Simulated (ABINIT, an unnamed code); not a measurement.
CsHgF3 (Pm-3m), treated twice.

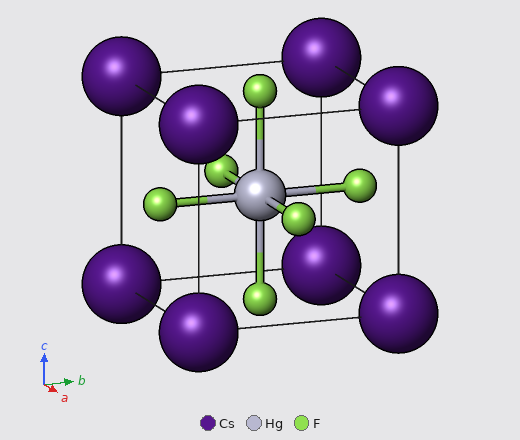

The structure (caesium purple, mercury light grey, fluorine green). Some periodic images of atoms are drawn too.

```
Cs Hg F
1.0
     4.57000    0.00000    0.00000
     0.00000    4.57000    0.00000
     0.00000    0.00000    4.57000
Cs Hg F
1 1 3
Cartesian
  0.0000 0.0000 0.0000
  2.2850 2.2850 2.2850
  0.0000 2.2850 2.2850
  2.2850 0.0000 2.2850
  2.2850 2.2850 0.0000
```

The cell and positions come from the Crystallography Open Database and are kept as given unless a step says otherwise. Spin-orbit coupling is left out unless a run names it.

The first (ABINIT, G0W0 on LDA, norm-conserving files, 2×2×2 mesh, 97 bands, screening to 122.5 eV, Godby-Needs plasmon pole) moved the gap on the mesh from 0.45 eV to 2.30 eV.

What gap does the second give (unnamed code, G0W0 on LDA, norm-conserving files, 2×2×2 mesh, 97 bands, screening to 122.45 eV, Godby-Needs plasmon pole)?

2.37 eV, that is +0.06 eV from the first. The unnamed code solves the quasiparticle equation, where the first program linearises it; linearised, the unnamed code gives 2.375 eV. The starting gaps are 0.445 eV and 0.453 eV, so the corrections differ by +0.057 eV. No run here separates the causes.

In the G0W0 run levels were corrected at 2 k points alone, so a gap called «on the mesh» is the least over those, and an edge elsewhere would be missed.

The 2×2×2 mesh is coarse for this cell (its supercell is 9 Å along the shortest edge). The RPA ε∞ on it, from the LDA start, is 3.38; such meshes misread the long-range screening, most where the gap is narrow.

Wall times of the underlying runs (LDA, CsHgF3, 5 atoms, k-mesh 2×2×2, plasmon pole):

| program | run | cutoff | bands | empty bands | screening cutoff | hardware | wall time |
| --- | --- | --- | --- | --- | --- | --- | --- |
| unnamed code | G0W0 | 979.6 eV | – | 72 | 122.5 eV | 56 threads of Arm Neoverse N1, host not shared | 1.8 s |

Each time is that of one step. Some steps read the files of earlier runs, which need not all be listed here.

[Paths, hosts, dates, memory and timing lines, banners, echoed tables and standing remarks are left out of the program output.]

[Logs are printed without paths, hosts, clocks, repeated set-up lines and the standing remarks that a program may print on its own settings, such as how far it seeks lower states.]

[Runs of the session that timed out or met a known fault of the program may be left out.]

[Hosts, paths, dates, database ids (printed as entryN), source tags and the programs' standing remarks are cut or masked in the printed files.]

[G0W0 gaps are taken among the corrected bands and points alone; a level outside them can change the order at an edge.]

[Where the unnamed code stands beside ABINIT at settings called matched, ABINIT's density can come from a denser mesh and the files from another edition; pairs whose starting gaps differed by over 0.03 eV were left out, so agreement reads better than it is.]
